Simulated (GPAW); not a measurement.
**NaScSe2 (R-3m): refractive index against wavelength**

The refractive index of NaScSe2 (R-3m) along x below the direct gap (1.94 eV on the mesh) is read from one computed spectrum, n = √(Re ε). x, y and z are the Cartesian axes of the input cell.

Cell: a, b, c = 7.264, 7.264, 7.264 Å (primitive vectors), 4 atoms.

Method: GPAW 26.7.0, PBE, RPA, k-mesh 9×9×9, local fields up to 50 eV, Lorentzian half width 0.15 eV.

Launch of the response step: `OMP_NUM_THREADS=1 python df.py`. The run took 16.3 min, its band step included, on 1 thread of Arm Neoverse V1 (shared host).

| wavelength (nm) | photon energy E (eV) | n |
| --- | --- | --- |
| 3000 | 0.413 | 2.7439 |
| 2000 | 0.620 | 2.7655 |
| 1550 | 0.800 | 2.7929 |
| 1310 | 0.946 | 2.8223 |
| 1064 | 1.165 | ? |

In the single-oscillator model n² − 1 = E₀E_d/(E₀² − E²), so 1/(n² − 1) = E₀/E_d − E²/(E₀E_d) is linear in E².

Working, on the rows shown:

| x = E² (eV²) | y = 1/(n² − 1) |
| --- | --- |
| 0.170801 | 0.153163 |
| 0.384302 | 0.150421 |
| 0.639837 | 0.147053 |
| 0.895757 | 0.143567 |

Means: x̄ = 0.52267, ȳ = 0.14855. Σ(x − x̄)(y − ȳ) = -0.003917, Σ(x − x̄)² = 0.2959. Slope = -0.003917 / 0.2959 = -0.01324; intercept = ȳ − slope · x̄ = 0.15547. Turned back into n, the line misses the rows shown by at most 0.00043.

Question: What does the fit predict for the withheld row, and how well does it do?

Answer: At x = 1.3578 the line gives y = 0.1375, that is 2.8763. The run gave 2.8813, so the extrapolation is off by 0.005, 4 % of the range in the table.

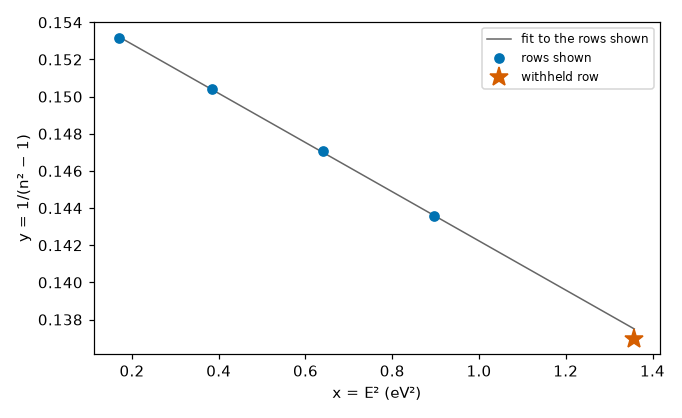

Refitted with all rows, the slope is -0.01366 and the intercept 0.15565. These give E₀ = √(intercept/−slope) = 3.38 eV and E_d = E₀/intercept = 21.7 eV; E₀ is 1.7 times the direct gap. The electronic limit at long wavelengths, without lattice vibrations, is n = √(1 + 1/intercept) = 2.725. Excitons are left out; PBE gaps are as a rule too small. The values come from a sum over the points of one k-mesh and carry its error, which grows as the direct gap shrinks. This version of GPAW has incomplete matrix elements in the optical limit, which can lower ε − 1 by up to a tenth where first-row anions or d states rule. Spin-orbit coupling is left out.
